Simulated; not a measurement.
# CsCaF3 (Pm-3m): the host for defect calculations

Aim: the runs on the perfect crystal CsCaF3 (Pm-3m) that a defect calculation needs first.

Method: plane-wave PAW DFT, PBEsol; relaxation of the defect-free supercell from random displacements, a test of the host's stability.

### 1. The structure

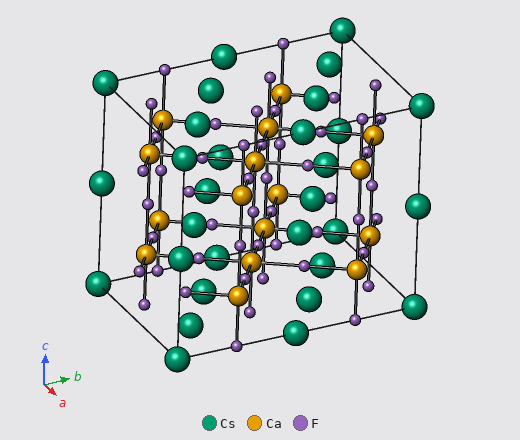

Start, viewed slightly off an axis; caesium teal, calcium orange, fluorine purple. Some periodic images of atoms are drawn too.

The cell holds 60 atoms: 12 Cs, 12 Ca and 36 F. Cell: a = 10.048 Å, b = 12.710 Å, c = 8.987 Å, α = 90.0°, β = 90.0°, γ = 108.4°.

### 2. Defect free supercell relaxed from displaced atoms

The input displaces the atoms at random before the relaxation, so that it can leave a symmetric saddle if there is one.

pristine.rattled/input.yaml reads:

```yaml
crystal:
  lattice:
    - [8.9874652197, 4.4937326098, 0.0]
    - [-8.9874652197, 8.9874652197, 0.0]
    - [0.0, 0.0, 8.9874652197]
  atoms:
    - { symbol: Cs, position: [0.0, 0.0, 0.0] }
    - { symbol: Cs, position: [0.3333333333, 0.3333333334, 0.0] }
    - { symbol: Cs, position: [0.6666666667, 0.1666666666, 0.0] }
    - { symbol: Ca, position: [0.0, 0.25, 0.25] }
    - { symbol: Ca, position: [0.3333333333, 0.0833333334, 0.25] }
    - { symbol: Ca, position: [0.6666666667, 0.4166666666, 0.25] }
    - { symbol: F, position: [0.1666666667, 0.1666666666, 0.25] }
    - { symbol: F, position: [0.5, 0.0, 0.25] }
    - { symbol: F, position: [0.8333333333, 0.3333333334, 0.25] }
    - { symbol: F, position: [0.1666666667, 0.4166666666, 0.25] }
    - { symbol: F, position: [0.5, 0.25, 0.25] }
    - { symbol: F, position: [0.8333333333, 0.0833333334, 0.25] }
    - { symbol: F, position: [0.0, 0.25, 0.0] }
    - { symbol: F, position: [0.3333333333, 0.0833333334, 0.0] }
    - { symbol: F, position: [0.6666666667, 0.4166666666, 0.0] }
    - { symbol: Cs, position: [0.0, 0.0, 0.5] }
    - { symbol: Cs, position: [0.3333333333, 0.3333333334, 0.5] }
    - { symbol: Cs, position: [0.6666666667, 0.1666666666, 0.5] }
    - { symbol: Ca, position: [0.0, 0.25, 0.75] }
    - { symbol: Ca, position: [0.3333333333, 0.0833333334, 0.75] }
    - { symbol: Ca, position: [0.6666666667, 0.4166666666, 0.75] }
    - { symbol: F, position: [0.1666666667, 0.1666666666, 0.75] }
    - { symbol: F, position: [0.5, 0.0, 0.75] }
    - { symbol: F, position: [0.8333333333, 0.3333333334, 0.75] }
    - { symbol: F, position: [0.1666666667, 0.4166666666, 0.75] }
    - { symbol: F, position: [0.5, 0.25, 0.75] }
    - { symbol: F, position: [0.8333333333, 0.0833333334, 0.75] }
    - { symbol: F, position: [0.0, 0.25, 0.5] }
    - { symbol: F, position: [0.3333333333, 0.0833333334, 0.5] }
    - { symbol: F, position: [0.6666666667, 0.4166666666, 0.5] }
    - { symbol: Cs, position: [0.0, 0.5, 0.0] }
    - { symbol: Cs, position: [0.3333333333, 0.8333333333, 0.0] }
    - { symbol: Cs, position: [0.6666666667, 0.6666666666, 0.0] }
    - { symbol: Ca, position: [0.0, 0.75, 0.25] }
    - { symbol: Ca, position: [0.3333333333, 0.5833333334, 0.25] }
    - { symbol: Ca, position: [0.6666666667, 0.9166666666, 0.25] }
    - { symbol: F, position: [0.1666666667, 0.6666666666, 0.25] }
    - { symbol: F, position: [0.5, 0.5, 0.25] }
    - { symbol: F, position: [0.8333333333, 0.8333333333, 0.25] }
    - { symbol: F, position: [0.1666666667, 0.9166666666, 0.25] }
    - { symbol: F, position: [0.5, 0.75, 0.25] }
    - { symbol: F, position: [0.8333333333, 0.5833333334, 0.25] }
    - { symbol: F, position: [0.0, 0.75, 0.0] }
    - { symbol: F, position: [0.3333333333, 0.5833333334, 0.0] }
    - { symbol: F, position: [0.6666666667, 0.9166666666, 0.0] }
    - { symbol: Cs, position: [0.0, 0.5, 0.5] }
    - { symbol: Cs, position: [0.3333333333, 0.8333333333, 0.5] }
    - { symbol: Cs, position: [0.6666666667, 0.6666666666, 0.5] }
    - { symbol: Ca, position: [0.0, 0.75, 0.75] }
    - { symbol: Ca, position: [0.3333333333, 0.5833333334, 0.75] }
    - { symbol: Ca, position: [0.6666666667, 0.9166666666, 0.75] }
    - { symbol: F, position: [0.1666666667, 0.6666666666, 0.75] }
    - { symbol: F, position: [0.5, 0.5, 0.75] }
    - { symbol: F, position: [0.8333333333, 0.8333333333, 0.75] }
    - { symbol: F, position: [0.1666666667, 0.9166666666, 0.75] }
    - { symbol: F, position: [0.5, 0.75, 0.75] }
    - { symbol: F, position: [0.8333333333, 0.5833333334, 0.75] }
    - { symbol: F, position: [0.0, 0.75, 0.5] }
    - { symbol: F, position: [0.3333333333, 0.5833333334, 0.5] }
    - { symbol: F, position: [0.6666666667, 0.9166666666, 0.5] }
basis:
  ecutwfc: 420
  xc_grid: 2
hamiltonian:
  xc: pbesol
kpoints:
  mp_grid: { grid: [1, 1, 1], shift: [0.25, 0.25, 0.25] }
scf:
  occupations: { method: fermi_dirac, width: 0.01 }
  max_iter: 80
output:
  forces: true
relax:
  f_tol: 0.01
  max_steps: 120
  random_displacement: { amplitude: 0.08, seed: 3182 }
checkpoint:
  write: "../pristine.rattled.run"
  compress: false
  write_wavefunctions: false
  write_every: 100000
```

The run is started by

```bash
> dft run input.yaml --threads 4 --pin off --max-ram 7536MiB --backend cpu --events-out ev --progress --plain --runs-dir out
```

Numbers of over 12 decimals in the logs are rounded to 6 here.

The program printed:

```text
[... repeated set-up lines and file paths are left out, and long positions are rounded to six places ...]
Engine: dft, aarch64-unknown-linux-gnu
Pseudopotentials: kind: paw
Pseudopotential: Cs, paw, valence charge 9, recommended cutoff 420 eV (normal), Cs.paw
Pseudopotential: Ca, paw, valence charge 10, recommended cutoff 420 eV (normal), Ca.paw
Pseudopotential: F, paw, valence charge 7, recommended cutoff 420 eV (normal), F.paw
Functional definition: PBEsol
  exchange = pbesol_x
  correlation = pbesol_c
Crystal: 60 atoms, lattice volume = 1088.937 Å³
Basis set: ecut = 420 eV, 21293 PW (Γ), exchange–correlation on 144×180×128 points (8 copies of the dense FFT grid, shifted against one another)
Bands: 300, of which v1, the nominal top of the filled ones, is band 240 counted from 1 (239 counted from 0)
Symmetry: 1 space group operations
k-points: 1
Non-local potential: Cs, projectors of the file, l = 0: 3, l = 1: 2, l = 2: 2, l = 3: 2
Non-local potential: Ca, projectors of the file, l = 0: 3, l = 1: 2, l = 2: 2
Non-local potential: F, projectors of the file, l = 0: 2, l = 1: 2, l = 2: 1
PAW form: soft (Blöchl's): semilocal exchange-correlation on the pseudo side does not see the compensation charge
PAW frozen core: Cs, regenerated for the run's functional, and the local potential with it (the file was generated under x = pbe(κ = 0.804, μ = 0.219515), c = pbe(β = 0.066725))
PAW frozen core: Ca, regenerated for the run's functional, and the local potential with it (the file was generated under x = pbe(κ = 0.804, μ = 0.219515), c = pbe(β = 0.066725))
PAW frozen core: F, regenerated for the run's functional, and the local potential with it (the file was generated under x = pbe(κ = 0.804, μ = 0.219515), c = pbe(β = 0.066725))
PAW one-centre angular grid: Cs, 194 points (default); XC on 64 Gauss nodes
PAW one-centre angular grid: Ca, 110 points (default); XC on 64 Gauss nodes
PAW one-centre angular grid: F, 110 points (default); XC on 64 Gauss nodes
Initial density: superposition of atomic densities (neutral atoms: chi_scale 0, normalization atom), corrected by the library's trained network
Initial wavefunctions: pseudopotential atomic-orbital guess
Functional: x = pbesol(κ = 0.804, μ = 0.123457), c = pbesol(β = 0.046)
SCF iter   1: F=—  HF=-117477.855448 eV  |F-HF|=—  |Δ(HF+E_count)|=         —  Δρ=1.20e-2  dr2=1.02e0  ethr=1.77e-3  ⟨swp⟩=9.0  Hψ=1473  notcnv=0  defer=25
preconditioner: auto → Resta (q_TF=auto, 2.380 Å⁻¹)  ε∞=3.1  [insulator: Δε(μ)=7.300 eV  Ē_g=16.528 eV  σ=0.010 eV  W_gap=1.00  n_scr=252 (ndim 8)  ℏωp=24.0 eV  f_vac=0.026  D(μ)=0.00/eV (n_scr^D=0)  ε∞_Penn≈3.1]
SCF iter   2: F=—  HF=-117477.587865 eV  |F-HF|=—  |Δ(HF+E_count)|=   2.68e-1  Δρ=3.02e-3  dr2=4.39e-2  ethr=2.12e-4  ⟨swp⟩=2.0  Hψ=577  notcnv=0  defer=56
SCF iter   3: F=—  HF=-117477.578463 eV  |F-HF|=—  |Δ(HF+E_count)|=   9.40e-3  Δρ=8.21e-4  dr2=5.67e-3  ethr=9.14e-6  ⟨swp⟩=3.0  Hψ=460  notcnv=0  defer=56
SCF iter   4: F=—  HF=-117477.579668 eV  |F-HF|=—  |Δ(HF+E_count)|=   1.21e-3  Δρ=1.76e-4  dr2=2.26e-4  ethr=1.18e-6  ⟨swp⟩=2.0  Hψ=488  notcnv=0  defer=56
SCF iter   5: F=—  HF=-117477.581560 eV  |F-HF|=—  |Δ(HF+E_count)|=   1.89e-3  Δρ=1.11e-4  dr2=8.05e-5  ethr=4.71e-8  ⟨swp⟩=2.0  Hψ=528  notcnv=0  defer=56
SCF iter   6: F=-117477.581551 eV  HF=-117477.581547 eV  |F-HF|=3.95e-6  |Δ(HF+E_count)|=   1.30e-5  Δρ=2.02e-5  dr2=2.16e-6  ethr=5.21e-10  ⟨swp⟩=3.0  Hψ=1025  notcnv=0
SCF 1 converged in 6 iterations: F = -117477.581551 eV  dr2 = 2.16e-6
  greatest PAW one-centre occupation: 0.996 electrons in one spin orbital (limit 2), on the Ca atom at site 34 (counted from 0), in its partial waves of l = 0
relax step   1: F+E_penalty+E_count = -117477.58155054 eV  Δ(F+E_penalty+E_count) = +0.000e0 eV  max|allowed force component| = 1.374e0 eV/Å  Δτ_max = 0.0000 Å  (6 SCF iters, dr2 threshold 2.50e-6 eV, accepted)
[... the SCF cycles and remarks between the steps are left out from here to the last step ...]
relax step   2: F+E_penalty+E_count = -117478.30927237 eV  Δ(F+E_penalty+E_count) = -7.277e-1 eV  max|allowed force component| = 4.747e-1 eV/Å  Δτ_max = 0.1950 Å  (6 SCF iters, dr2 threshold 1.00e-4 eV, accepted)
relax step   3: F+E_penalty+E_count = -117478.53480849 eV  Δ(F+E_penalty+E_count) = -2.255e-1 eV  max|allowed force component| = 1.158e-2 eV/Å  Δτ_max = 0.1121 Å  (6 SCF iters, dr2 threshold 1.41e-5 eV, accepted)
relax step   4: F+E_penalty+E_count = -117478.53481011 eV  Δ(F+E_penalty+E_count) = -1.617e-6 eV  max|allowed force component| = 1.115e-2 eV/Å  Δτ_max = 0.0000 Å  (4 SCF iters, accepted)
SCF iter   1: F=—  HF=-117478.538117 eV  |F-HF|=—  |Δ(HF+E_count)|=         —  Δρ=9.25e-4  dr2=4.46e-3  ethr=1.31e-5  ⟨swp⟩=3.0  Hψ=506  notcnv=0  defer=55
SCF iter   2: F=—  HF=-117478.536727 eV  |F-HF|=—  |Δ(HF+E_count)|=   1.39e-3  Δρ=4.17e-4  dr2=8.59e-4  ethr=9.29e-7  ⟨swp⟩=2.0  Hψ=546  notcnv=0  defer=55
SCF iter   3: F=—  HF=-117478.536511 eV  |F-HF|=—  |Δ(HF+E_count)|=   2.15e-4  Δρ=5.77e-5  dr2=1.15e-5  ethr=1.79e-7  ⟨swp⟩=2.0  Hψ=470  notcnv=0  defer=55
SCF iter   4: F=—  HF=-117478.535710 eV  |F-HF|=—  |Δ(HF+E_count)|=   8.01e-4  Δρ=3.03e-5  dr2=5.87e-6  ethr=2.40e-9  ⟨swp⟩=2.0  Hψ=485  notcnv=0  defer=55
SCF iter   5: F=—  HF=-117478.535709 eV  |F-HF|=—  |Δ(HF+E_count)|=   1.07e-6  Δρ=6.70e-6  dr2=3.56e-7  ethr=1.22e-9  ⟨swp⟩=2.0  Hψ=472  notcnv=0  defer=55
SCF iter   6: F=-117478.535710 eV  HF=-117478.535710 eV  |F-HF|=1.47e-8  |Δ(HF+E_count)|=   2.15e-7  Δρ=1.61e-6  dr2=2.44e-8  ethr=2.08e-11  ⟨swp⟩=4.0  Hψ=789  notcnv=0
SCF 5 converged in 6 iterations: F = -117478.535710 eV  dr2 = 2.44e-8
relax step   5: F+E_penalty+E_count = -117478.53570964 eV  Δ(F+E_penalty+E_count) = -8.995e-4 eV  max|allowed force component| = 1.090e-3 eV/Å  Δτ_max = 0.0115 Å  (6 SCF iters, accepted)
SCF converged after 6 iterations
Free energy (F): -117478.535710 eV
Harris-Foulkes:  -117478.535710 eV  (|F-HF|=1.47e-8)
Internal energy: -117478.535710 eV  (E = F + TS)
E sigma→0 (E₀):  -117478.535710 eV
Fermi energy:    6.570928 eV
--- Per-component energies (eV) ---
  E_band       = -2958.939040
  E_kinetic    = 12506.475441
  E_local      = -34275.395332  (includes V_loc(G=0)·N_el)
  E_nonlocal   = 3803.365567
  E_hartree    = 12834.376937
  E_xc         = -6569.985050
  E_vxc        = -7256.891399  (∫ρ·V_xc dr)
  E_paw        = -76813.314894  (= ΣΔE_a)
  E_vpaw       = -3405.316041  (= ΣTr[D̂ρ^β])
  E_aug_tail   = 0.073197  (compensation charges beyond the density's cutoff)
  E_ewald      = -28968.814964
  E_core_change = 4.683387  (= ΣΔE_core)
  E_smearing   = -0.000000  (= −TS)
  E_closure    = -0.000000  (closes the sum)
  Σ components = -117478.535710   (vs F -117478.535710, Δ=0.00e0)
--- Forces (eV/Å), atoms counted from 1 ---
  atom   1  Cs     0.00067223     0.00016685     0.00006228
  atom   2  Cs    -0.00015746    -0.00005535    -0.00034442
  atom   3  Cs    -0.00002568     0.00019724     0.00048115
  atom   4  Ca     0.00036178     0.00027325    -0.00030497
  atom   5  Ca     0.00003108     0.00007951    -0.00015192
  atom   6  Ca    -0.00002586     0.00010519     0.00005676
  atom   7  F     -0.00003655    -0.00043637    -0.00059135
  atom   8  F      0.00003475     0.00064540    -0.00020614
  atom   9  F     -0.00009804     0.00002705     0.00047955
  atom  10  F      0.00024995     0.00002076     0.00031952
  atom  11  F     -0.00052069     0.00011180    -0.00015640
  atom  12  F     -0.00027821     0.00015007    -0.00088744
  atom  13  F     -0.00031572     0.00083180    -0.00014020
  atom  14  F      0.00006147    -0.00066746    -0.00010863
  atom  15  F      0.00052671     0.00016384     0.00001715
  atom  16  Cs     0.00016770     0.00021780     0.00000714
  atom  17  Cs     0.00037842    -0.00028963     0.00025801
  atom  18  Cs     0.00021076     0.00020461    -0.00047652
  atom  19  Ca    -0.00003173    -0.00031461    -0.00012434
  atom  20  Ca     0.00005303    -0.00022098    -0.00009602
  atom  21  Ca    -0.00012774    -0.00021454    -0.00006288
  atom  22  F      0.00001400    -0.00090079     0.00025296
  atom  23  F      0.00008955    -0.00015089     0.00027266
  atom  24  F      0.00005004    -0.00007364    -0.00055729
  atom  25  F      0.00048116    -0.00002164    -0.00068159
  atom  26  F     -0.00050950    -0.00007373     0.00040620
  atom  27  F     -0.00028781     0.00008585     0.00045250
  atom  28  F      0.00038721    -0.00073218    -0.00015998
  atom  29  F     -0.00025690     0.00053517     0.00005968
  atom  30  F     -0.00020671    -0.00028497    -0.00004761
  atom  31  Cs    -0.00032230     0.00001605    -0.00002191
  atom  32  Cs     0.00023478    -0.00026339     0.00014568
  atom  33  Cs    -0.00000648     0.00035422     0.00014850
  atom  34  Ca    -0.00009476    -0.00000970     0.00035065
  atom  35  Ca     0.00012703     0.00008150     0.00023614
  atom  36  Ca    -0.00018233     0.00021045    -0.00007983
  atom  37  F      0.00016738    -0.00002473     0.00020477
  atom  38  F     -0.00009332     0.00056641    -0.00026625
  atom  39  F      0.00010308    -0.00001793     0.00009016
  atom  40  F      0.00003915     0.00002414     0.00052621
  atom  41  F      0.00004406     0.00025703     0.00084741
  atom  42  F      0.00026748     0.00002430    -0.00016933
  atom  43  F     -0.00008309     0.00019028     0.00001880
  atom  44  F     -0.00006052     0.00048257     0.00009573
  atom  45  F      0.00014976    -0.00052796     0.00015821
  atom  46  Cs     0.00035651    -0.00006604     0.00008832
  atom  47  Cs    -0.00006335    -0.00006857     0.00033471
  atom  48  Cs    -0.00060406     0.00009436     0.00034602
  atom  49  Ca     0.00012170    -0.00019895    -0.00014478
  atom  50  Ca     0.00013978    -0.00004132     0.00012227
  atom  51  Ca    -0.00037698     0.00019394     0.00014849
  atom  52  F      0.00004508    -0.00038572    -0.00044887
  atom  53  F     -0.00006144    -0.00020404     0.00042721
  atom  54  F     -0.00007108     0.00010526    -0.00043488
  atom  55  F      0.00037402    -0.00014969    -0.00108864
  atom  56  F     -0.00033020    -0.00002284    -0.00002244
  atom  57  F      0.00001774    -0.00011047     0.00011635
  atom  58  F     -0.00051209    -0.00084113     0.00003586
  atom  59  F      0.00035438     0.00007850     0.00014930
  atom  60  F     -0.00050412     0.00090279     0.00011338
  max |Σ_I F_I| component: 6.70e-5 eV/Å
--- Relaxed structure (5 steps of the walk, 5 accepted, 0 SCFs on fresh bases) ---
  F+E_penalty+E_count = -117478.53570964 eV   max|allowed force component| = 1.090e-3 eV/Å
  atoms:
    - { symbol: Cs, position: [-0.000134, 0.000173, 8.727352874175066e-5] }
    - { symbol: Cs, position: [0.333234, 0.333490, 0.000107] }
    - { symbol: Cs, position: [0.666558, 0.166812, 5.960672642138464e-5] }
    - { symbol: Ca, position: [-0.000128, 0.250149, 0.250113] }
    - { symbol: Ca, position: [0.333227, 0.083489, 0.250097] }
    - { symbol: Ca, position: [0.666557, 0.416814, 0.250082] }
    - { symbol: F, position: [0.166601, 0.166869, 0.250202] }
    - { symbol: F, position: [0.499836, 9.145601683779869e-5, 0.250113] }
    - { symbol: F, position: [0.833221, 0.333487, 0.249965] }
    - { symbol: F, position: [0.166508, 0.416831, 0.250002] }
    - { symbol: F, position: [0.499950, 0.250122, 0.250157] }
    - { symbol: F, position: [0.833225, 0.083467, 0.250287] }
    - { symbol: F, position: [-0.000161, 0.249997, 0.000107] }
    - { symbol: F, position: [0.333319, 0.083605, 9.417171107964519e-5] }
    - { symbol: F, position: [0.666463, 0.416862, 7.892603072490196e-5] }
    - { symbol: Cs, position: [-0.000113, 0.000160, 0.500088] }
    - { symbol: Cs, position: [0.333223, 0.333517, 0.500071] }
    - { symbol: Cs, position: [0.666544, 0.166812, 0.500116] }
    - { symbol: Ca, position: [-9.328804105382393e-5, 0.250173, 0.750101] }
    - { symbol: Ca, position: [0.333246, 0.083515, 0.750090] }
    - { symbol: Ca, position: [0.666579, 0.416838, 0.750075] }
    - { symbol: F, position: [0.166661, 0.166929, 0.750025] }
    - { symbol: F, position: [0.499905, 0.000159, 0.750046] }
    - { symbol: F, position: [0.833232, 0.333495, 0.750226] }
    - { symbol: F, position: [0.166512, 0.416863, 0.750194] }
    - { symbol: F, position: [0.499965, 0.250151, 0.749996] }
    - { symbol: F, position: [0.833270, 0.083474, 0.749924] }
    - { symbol: F, position: [-8.379612931841418e-5, 0.250299, 0.500108] }
    - { symbol: F, position: [0.333172, 0.083396, 0.500093] }
    - { symbol: F, position: [0.666658, 0.416822, 0.500079] }
    - { symbol: Cs, position: [-9.487327207191587e-5, 0.500151, 8.244902706381648e-5] }
    - { symbol: Cs, position: [0.333230, 0.833514, 6.34877994869127e-5] }
    - { symbol: Cs, position: [0.666543, 0.666804, 5.8266274273285216e-5] }
    - { symbol: Ca, position: [-0.000104, 0.750164, 0.250060] }
    - { symbol: Ca, position: [0.333204, 0.583479, 0.250051] }
    - { symbol: Ca, position: [0.666546, 0.916800, 0.250077] }
    - { symbol: F, position: [0.166559, 0.666833, 0.250036] }
    - { symbol: F, position: [0.499825, 0.500089, 0.250161] }
    - { symbol: F, position: [0.833221, 0.833484, 0.250051] }
    - { symbol: F, position: [0.166535, 0.916841, 0.249943] }
    - { symbol: F, position: [0.499895, 0.750125, 0.249929] }
    - { symbol: F, position: [0.833198, 0.583502, 0.250138] }
    - { symbol: F, position: [-0.000155, 0.750098, 8.067803246119941e-5] }
    - { symbol: F, position: [0.333227, 0.583439, 6.189433308076494e-5] }
    - { symbol: F, position: [0.666632, 0.916930, 6.831994520767555e-5] }
    - { symbol: Cs, position: [-0.000113, 0.500183, 0.500078] }
    - { symbol: Cs, position: [0.333232, 0.833491, 0.500053] }
    - { symbol: Cs, position: [0.666582, 0.666801, 0.500049] }
    - { symbol: Ca, position: [-8.23879370572822e-5, 0.750182, 0.750098] }
    - { symbol: Ca, position: [0.333228, 0.583500, 0.750071] }
    - { symbol: Ca, position: [0.666568, 0.916810, 0.750063] }
    - { symbol: F, position: [0.166621, 0.666891, 0.750125] }
    - { symbol: F, position: [0.499896, 0.500159, 0.749969] }
    - { symbol: F, position: [0.833226, 0.833478, 0.750127] }
    - { symbol: F, position: [0.166530, 0.916878, 0.750273] }
    - { symbol: F, position: [0.499926, 0.750143, 0.750132] }
    - { symbol: F, position: [0.833258, 0.583504, 0.750023] }
    - { symbol: F, position: [3.2379714745567334e-5, 0.750255, 0.500080] }
    - { symbol: F, position: [0.333167, 0.583508, 0.500060] }
    - { symbol: F, position: [0.666486, 0.916671, 0.500070] }
```

Run time: 2.4 min. Hardware: 4 threads of Arm Neoverse N1, shared host; peak memory 1.9 GiB.

Step by step:

| step | energy less that of the first step (eV) | largest force component (eV/Å) |
| --- | --- | --- |
| 1 | 0.0000 | 1.3736 |
| 2 | -0.7277 | 0.4747 |
| 3 | -0.9533 | 0.0116 |
| 4 | -0.9533 | 0.0112 |
| 5 | -0.9542 | 0.0011 |

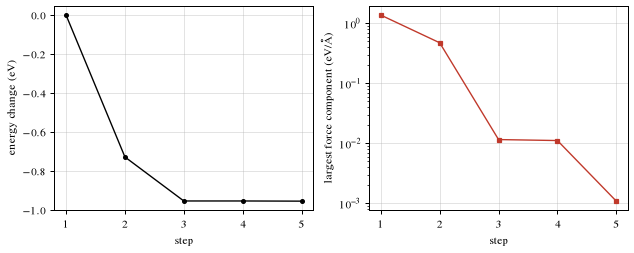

Energy and largest force along the relaxation.

The relaxation ends 16 meV an atom lower than the displaced start, with a largest force component of 0.0011 eV/Å.

### 3. What came out

| Quantity | Value |
| --- | --- |
| symmetric supercell less the displaced and relaxed one | 0.000 eV |

In words: The energy fell by 0.954 eV from the randomly displaced start; the atoms end within 0.005 Å of the sites as typed, once the mean shift is taken out. The displaced cell ends within 0.01 eV of the symmetric one, so no lower structure shows in this supercell. All at zero temperature.

[Logs are printed without paths, hosts, clocks, repeated set-up lines and the standing remarks that a program may print on its own settings, such as how far it seeks lower states.]

[Hosts, paths, dates, database ids (printed as entryN), source tags and the programs' standing remarks are cut or masked in the printed files.]

[Runs of the host that timed out are not shown.]

[For some hosts the program warned that the k-mesh of the response run may be too coarse for force constants and the static dielectric constant; such warnings are not always shown.]
